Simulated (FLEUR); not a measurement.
# Collinear magnetic orders of NdCd with FLEUR

A self-consistent run ends on one state, which hangs on the start. Several orders of NdCd are started in FLEUR and their energies compared.

Method: PBE with U = 6 eV on Nd f; all-electron FLAPW, Dirac cores, scalar-relativistic bands, in FLEUR MaX-R8.1.

## Step 1: The structure

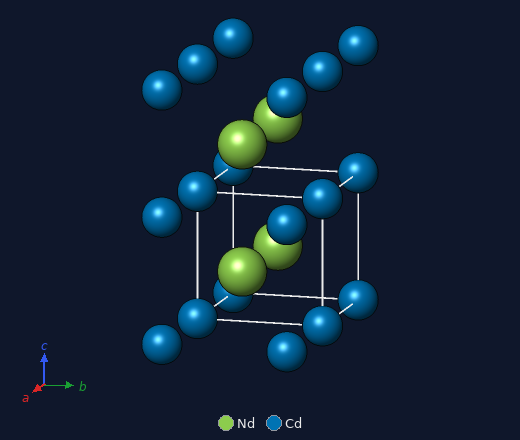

The starting structure, seen slightly off an axis (neodymium green, cadmium blue). 2×1×2 cells are drawn. Some periodic images of atoms are drawn too.

Coordinates:

```xyz
2
Lattice="3.8446 0.0000 0.0000 0.0000 3.8446 0.0000 0.0000 0.0000 3.8446" Properties=species:S:1:pos:R:3 pbc="T T T"
Nd    1.9223    1.9223    1.9223
Cd    0.0000    0.0000    0.0000
```

The cell comes from a database of computed structures and need not be the stable phase.

## Step 2: Run 1 (ferro +)

The parallel start comes first: it shows whether parallel moments hold. The U counters the self-interaction that shrinks the moments of a localised shell.

The file n_mmp_mat seeds the f occupations with whole cubic orbitals by Hund's first rule, so that the U acts from the first pass. inpgen writes inp.xml from crystal.txt; cutoffs, mixing, functional, smearing and local orbitals are then set in the file. The k list default-1 (kpts.xml, not shown) is a Γ-centred 6×6×6 mesh; where the ranks do not divide the number of points, some are split in two of half the weight.

inp.xml reads:

```
<?xml version="1.0" encoding="UTF-8" standalone="no"?>
<fleurInput fleurInputVersion="0.39">
   <comment>
      NdCd
   </comment>
   <calculationSetup>
      <cutoffs Kmax="3.6" Gmax="10.8" GmaxXC="10.8" numbands="0"/>
      <scfLoop itmax="130" minDistance="0.0001" maxIterBroyd="15" imix="Anderson" alpha="0.05" precondParam="0.0" spinf="2.0" sdNocoIR="T"/>
      <coreElectrons ctail="T" frcor="F" kcrel="0" coretail_lmax="0"/>
      <xcFunctional name="pbe" relativisticCorrections="F"/>
      <magnetism jspins="2"/>
      <soc l_soc="F" theta="0.0" phi="0.0" spav="F"/>
      <expertModes spex="0" secvar="F"/>
      <geometryOptimization l_f="F" forcealpha="1.0" forcemix="BFGS" epsdisp="0.00001" epsforce="0.00001"/>
      <ldaU l_linMix="F" mixParam="0.05" spinf="1.0"/>
   </calculationSetup>
   <cell>
      <bzIntegration valenceElectrons="32.0" mode="hist" fermiSmearingEnergy="0.00293995">
         <kPointListSelection listName="default-1"/>
         <xi:include xmlns:xi="http://www.w3.org/2001/XInclude" href="kpts.xml"> </xi:include>
      </bzIntegration>
      <xi:include xmlns:xi="http://www.w3.org/2001/XInclude" href="sym.xml"> </xi:include>
      <bulkLattice scale="1.0">
         <bravaisMatrix>
            <row-1>    7.2652551748913110     0.0000000000000000     0.0000000000000000</row-1>
            <row-2>    0.0000000000000000     7.2652551748913110     0.0000000000000000</row-2>
            <row-3>    0.0000000000000000     0.0000000000000000     7.2652551748913110</row-3>
         </bravaisMatrix>
      </bulkLattice>
   </cell>
   <atomSpecies>
      <species name="Neodymium 3.001" element="Nd" atomicNumber="60">
         <mtSphere radius="2.8" gridPoints="925" logIncrement="0.014"/>
         <atomicCutoffs lmax="10" lnonsphr="8"/>
         <electronConfig flipSpins="F">
            <coreConfig>(1s1/2) (2s1/2) (2p1/2) (2p3/2) (3s1/2) (3p1/2) (3p3/2) (4s1/2) (3d3/2) (3d5/2) (4p1/2) (4p3/2) (4d3/2) (4d5/2)</coreConfig>
            <valenceConfig>(5s1/2) (5p1/2) (5p3/2) (6s1/2) (4f5/2) (4f7/2)</valenceConfig>
            <stateOccupation state="(4f5/2)" spinUp="1.2147857142857" spinDown="0.4995"/>
            <stateOccupation state="(4f7/2)" spinUp="2.2857142857143" spinDown="0.0"/>
         </electronConfig>
         <energyParameters s="6" p="6" d="5" f="4"/>
         <ldaU l="3" U="6.0" J="0.0" l_amf="F"/>
         <lo type="SCLO" l="0" n="5" eDeriv="0"/>
         <lo type="SCLO" l="1" n="5" eDeriv="0"/>
      </species>
      <species name="Cadmium (Cd)" element="Cd" atomicNumber="48">
         <mtSphere radius="2.8" gridPoints="925" logIncrement="0.014"/>
         <atomicCutoffs lmax="10" lnonsphr="8"/>
         <electronConfig flipSpins="F">
            <coreConfig>(1s1/2) (2s1/2) (2p1/2) (2p3/2) (3s1/2) (3p1/2) (3p3/2) (4s1/2) (3d3/2) (3d5/2)</coreConfig>
            <valenceConfig>(4p1/2) (4p3/2) (5s1/2) (4d3/2) (4d5/2)</valenceConfig>
         </electronConfig>
         <energyParameters s="5" p="5" d="4" f="4"/>
         <lo type="SCLO" l="1" n="4" eDeriv="0"/>
      </species>
   </atomSpecies>
   <atomGroups>
      <atomGroup species="Neodymium 3.001">
         <relPos label="                   1">1.000/2.000 1.000/2.000 1.000/2.000</relPos>
         <force calculate="T" relaxXYZ="TTT"/>
      </atomGroup>
      <atomGroup species="Cadmium (Cd)">
         <relPos label="                   2">.0000000000 .0000000000 .0000000000</relPos>
         <force calculate="T" relaxXYZ="TTT"/>
      </atomGroup>
   </atomGroups>
   <output dos="F" band="F" slice="F">
      <bandDOS minEnergy="-.5*Htr" maxEnergy="0.5*Htr" sigma="0.015" storeEVData="T"/>
      <plotting iplot="0" polar="F">
         <plot TwoD="T" vec1="  1.0  0.0  0.0" vec2="  0.0  1.0  0.0" vec3="  0.0  0.0  1.0" zero="  0.0  0.0  0.0" file="plot"/>
      </plotting>
      <moessbauerParams electricFieldGradient="F" isomerShift="F" coreHyperfine="F" valenceHyperfine="F"/>
   </output>
</fleurInput>
```

crystal.txt reads:

```
NdCd
&input film=F cartesian=F /
3.84460747000  0.00000000000  0.00000000000
0.00000000000  3.84460747000  0.00000000000
0.00000000000  0.00000000000  3.84460747000
1.8897261246
1.0 1.0 1.0

2
60 0.50000000000  0.50000000000  0.50000000000 : 3.001
48 0.00000000000  0.00000000000  0.00000000000

&kpt div1=6 div2=6 div3=6 gamma=T /
```

Launch:

```console
$ OMP_NUM_THREADS=1 inpgen -f crystal.txt > inpgen.log  # inp.xml is then edited as shown
$ OMP_NUM_THREADS=1 mpirun -n 4 fleur_MPI > fleur.log
```

Output:

```text
Welcome to FLEUR        (www.flapw.de)
      MaX-Release 8.1          (www.max-centre.eu)

 ========== k-point set info ==========
 Selected k-point list: default-1
 k-point list type: mesh
 6 x 6 x 6
 Number of k points: 20

 ------------Calculation Setup---------------------------
 Number of MPI-tasks      :            4
 Number of PE/node        :            4
 Number of OMP-threads    :            1
 k-points in parallel     :            4
 pe's per k-point         :            1
 No of k-point loops      :            5
 Eigenvalue solver        :       lapack
 Number of basis functions:          332
 Approximate size of matrices (H+S) per k-point:         0.002 GB
 --------------------------------------------------------
 Iteration:     1   Distance:      31.42138197 me/bohr^3
 Iteration:     2   Distance:      29.52634789 me/bohr^3
 Iteration:     3   Distance:      22.50604822 me/bohr^3
 Iteration:     4   Distance:      58.60317973 me/bohr^3
 Iteration:     5   Distance:      59.26989334 me/bohr^3
 Iteration:     6   Distance:      62.33207332 me/bohr^3
 Invalid elements in DFT+U matrix after mixing:
 Reset of history
 Iteration:     7   Distance:      59.27335503 me/bohr^3
 Iteration:     8   Distance:      12.31193967 me/bohr^3
 Iteration:     9   Distance:       8.85157448 me/bohr^3
 Iteration:    10   Distance:       8.38380042 me/bohr^3
 Iteration:    11   Distance:       3.99677842 me/bohr^3
 Iteration:    12   Distance:       2.97837840 me/bohr^3
 Iteration:    13   Distance:       1.04600130 me/bohr^3
 Iteration:    14   Distance:       0.22840662 me/bohr^3
 Iteration:    15   Distance:       0.20798322 me/bohr^3
 Iteration:    16   Distance:       0.09432585 me/bohr^3
 Iteration:    17   Distance:       0.10718857 me/bohr^3
 Iteration:    18   Distance:       0.01860598 me/bohr^3
 Iteration:    19   Distance:       0.02296529 me/bohr^3
 Iteration:    20   Distance:       0.00494584 me/bohr^3
 Iteration:    21   Distance:       0.00232335 me/bohr^3
 Iteration:    22   Distance:       0.00050294 me/bohr^3
 Iteration:    23   Distance:       0.00048285 me/bohr^3
 Iteration:    24   Distance:       0.00019694 me/bohr^3
 Iteration:    25   Distance:       0.00008855 me/bohr^3

 ********************************************************************
 Run finished successfully
 Stop message:
   all done
 ********************************************************************

--- out.xml (last complete iteration) ---
<iteration numberForCurrentRun="   25" overallNumber="   25">
         [... left out ...]
         <bandgap value="0.0149348362" units="eV"/>
         <sumValenceSingleParticleEnergies value="-15.7745824219" units="Htr"/>
         <FermiEnergy value="0.2950833471" units="Htr"/>
         <valenceDensity>
            <mtCharges spin="1">
               <mtCharge atomType="1" total="7.5260765" s="1.0626782" p="2.9100331" d="0.5730170" f="2.9794006"/>
               <mtCharge atomType="2" total="8.5717958" s="0.4165169" p="3.2793773" d="4.8685157" f="0.0057866"/>
            </mtCharges>
            <mtCharges spin="2">
               <mtCharge atomType="1" total="4.2375889" s="1.0551183" p="2.8861010" d="0.2792383" f="0.0162479"/>
               <mtCharge atomType="2" total="8.5572833" s="0.4368799" p="3.2619311" d="4.8551558" f="0.0024270"/>
            </mtCharges>
            <spinDependentCharge spin="1" total="17.8150802" interstitial="1.7172078" mtSpheres="16.0978723"/>
            <spinDependentCharge spin="2" total="14.1849198" interstitial="1.3900477" mtSpheres="12.7948722"/>
            <totalCharge value="32.0000000000"/>
         </valenceDensity>
         [... left out ...]
         <allElectronCharges>
            <spinDependentCharge spin="1" total="55.8150802" interstitial="1.7172750" mtSpheres="54.0978051"/>
            <spinDependentCharge spin="2" total="52.1849198" interstitial="1.3901170" mtSpheres="50.7948028"/>
            <totalCharge value="107.9999999797"/>
         </allElectronCharges>
         <magneticMomentsInMTSpheres units="muBohr">
            <globalMagMoment atomType="1" vec="0.00000   0.00000   3.28849"/>
            <localMagMoment atomType="1" vec="0.00000   0.00000   3.28849"/>
            <globalMagMoment atomType="2" vec="0.00000   0.00000   0.01451"/>
            <localMagMoment atomType="2" vec="0.00000   0.00000   0.01451"/>
         </magneticMomentsInMTSpheres>
         <moessbauerParams unitsHFF="kG" unitsIS="e/bohr^3" unitsEFG="Htr/bohr^2">
         </moessbauerParams>
         <totalEnergy value="   -15226.0828663145" units="Htr">
            <sumOfEigenvalues value="    -9300.2212130394">
               <coreElectrons value="-9284.4466306176"/>
               <valenceElectrons value="-15.7745824219"/>
            </sumOfEigenvalues>
            <densityCoulombPotentialIntegral value="-25059.5980268946"/>
            <densityEffectivePotentialIntegral value="-25553.0051254716"/>
            <chargeDenXCDenIntegral value="-377.8849956370"/>
            <FockExchangeEnergyValence value="0.0000000000"/>
            <FockExchangeEnergyCore value="0.0000000000"/>
            <atomTypeDependentContributions atomType="1">
               <electronNucleiInteractionDifferentMTs value="11743.3498611209"/>
               <MadelungTerm value="-30.3752329811"/>
            </atomTypeDependentContributions>
            <atomTypeDependentContributions atomType="2">
               <electronNucleiInteractionDifferentMTs value="6782.5082959060"/>
               <MadelungTerm value="-15.2731413881"/>
            </atomTypeDependentContributions>
            <dftUCorrection value="-0.3237617337"/>
            <tkbTimesEntropy value="0.0011948660"/>
            <freeEnergy value="-15226.0840611805"/>
            <extrapolationTo0K value="-15226.0834637475"/>
         </totalEnergy>
         <ldaUDensityMatrix>
            <densityMatrixFor spin="1" atomType="1" uIndex="1" l="3" U="6.00000000" J="0.00000000">
               (+0.37272,+0.00000) (+0.00000,+0.00000) (+0.00000,+0.00000) (+0.00000,+0.00000) (-0.47766,+0.00000) (+0.00000,+0.00000) (+0.00000,+0.00000)
               (+0.00000,+0.00000) (+0.49624,+0.00000) (+0.00000,+0.00000) (+0.00000,+0.00000) (+0.00000,+0.00000) (+0.49314,+0.00000) (+0.00000,+0.00000)
               (+0.00000,+0.00000) (+0.00000,+0.00000) (+0.61938,+0.00000) (+0.00000,+0.00000) (+0.00000,+0.00000) (+0.00000,+0.00000) (-0.47766,+0.00000)
               (+0.00000,+0.00000) (+0.00000,+0.00000) (+0.00000,+0.00000) (+0.00272,+0.00000) (+0.00000,+0.00000) (+0.00000,+0.00000) (+0.00000,+0.00000)
               (-0.47766,+0.00000) (+0.00000,+0.00000) (+0.00000,+0.00000) (+0.00000,+0.00000) (+0.61938,+0.00000) (+0.00000,+0.00000) (+0.00000,+0.00000)
               (+0.00000,+0.00000) (+0.49314,+0.00000) (+0.00000,+0.00000) (+0.00000,+0.00000) (+0.00000,+0.00000) (+0.49624,+0.00000) (+0.00000,+0.00000)
               (+0.00000,+0.00000) (+0.00000,+0.00000) (-0.47766,+0.00000) (+0.00000,+0.00000) (+0.00000,+0.00000) (+0.00000,+0.00000) (+0.37272,+0.00000)
            </densityMatrixFor>
            <densityMatrixFor spin="2" atomType="1" uIndex="1" l="3" U="6.00000000" J="0.00000000">
               (+0.00208,+0.00000) (+0.00000,+0.00000) (+0.00000,+0.00000) (+0.00000,+0.00000) (-0.00069,+0.00000) (+0.00000,+0.00000) (+0.00000,+0.00000)
               (+0.00000,+0.00000) (+0.00283,+0.00000) (+0.00000,+0.00000) (+0.00000,+0.00000) (+0.00000,+0.00000) (+0.00015,+0.00000) (+0.00000,+0.00000)
               (+0.00000,+0.00000) (+0.00000,+0.00000) (+0.00244,+0.00000) (+0.00000,+0.00000) (+0.00000,+0.00000) (+0.00000,+0.00000) (-0.00069,+0.00000)
               (+0.00000,+0.00000) (+0.00000,+0.00000) (+0.00000,+0.00000) (+0.00155,+0.00000) (+0.00000,+0.00000) (+0.00000,+0.00000) (+0.00000,+0.00000)
               (-0.00069,+0.00000) (+0.00000,+0.00000) (+0.00000,+0.00000) (+0.00000,+0.00000) (+0.00244,+0.00000) (+0.00000,+0.00000) (+0.00000,+0.00000)
               (+0.00000,+0.00000) (+0.00015,+0.00000) (+0.00000,+0.00000) (+0.00000,+0.00000) (+0.00000,+0.00000) (+0.00283,+0.00000) (+0.00000,+0.00000)
               (+0.00000,+0.00000) (+0.00000,+0.00000) (-0.00069,+0.00000) (+0.00000,+0.00000) (+0.00000,+0.00000) (+0.00000,+0.00000) (+0.00208,+0.00000)
            </densityMatrixFor>
         </ldaUDensityMatrix>
         <ldaUDensityMatrixConvergence>
            <distance spin="1" distance="0.000000"/>
            <distance spin="2" distance="0.000000"/>
         </ldaUDensityMatrixConvergence>
         <densityConvergence units="me/bohr^3">
            <chargeDensity spin="1" distance="0.0000580715"/>
            <chargeDensity spin="2" distance="0.0000476430"/>
            <overallChargeDensity distance="0.0000586744"/>
            <spinDensity distance="0.0000885530"/>
         </densityConvergence>
      </iteration>
```

Wall time 14 s (4 MPI ranks of Intel Xeon 6975P-C (Granite Rapids), shared host); peak memory 0.28 GiB.

Spin moment in the muffin-tin sphere by atom:

| atom | spin moment in the muffin-tin sphere (μB) |
| --- | --- |
| Nd1 | 3.29 |
| Cd2 | 0.01 |

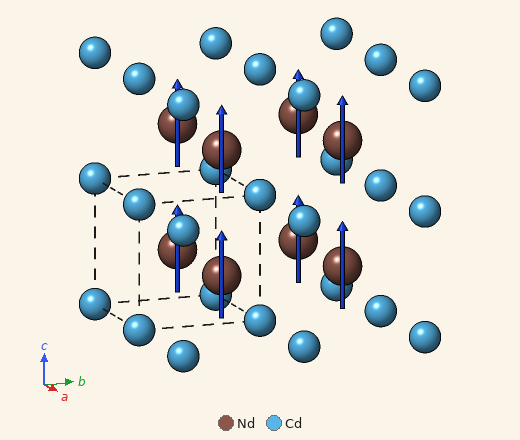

Spin moment in the muffin-tin sphere as arrows, the longest 3.29 μB. Up and down stand for the sign. Arrows give size and sign along the axis of quantisation, drawn up and down the page. 2×2×2 cells are drawn. Some periodic images of atoms are drawn too.

Numbers from this step:

```yaml
free_energy: -414322.8544 eV
program_s_band_gap_on_this_mesh_in_a_metal_only_a_level_spacing: 0.01493 eV
magnetization: 3.630 μB
final_state: ferromagnetic
```

After 25 cycles the largest moment stands at 3.29 μB.

(Part 1 of 3 ends here.)

[Logs and program files are shortened in this print: banners, set-up blocks, solver, clock and traceback lines can be left out without a mark of their own.]

[Logs are printed without paths, hosts, clocks, repeated set-up lines and the standing remarks that a program may print on its own settings, such as how far it seeks lower states.]

[Hosts, paths, dates, database ids (printed as entryN), source tags and the programs' standing remarks are cut or masked in the printed files.]

[Where a cell is said to come from a database of computed structures, the database is the Materials Project.]
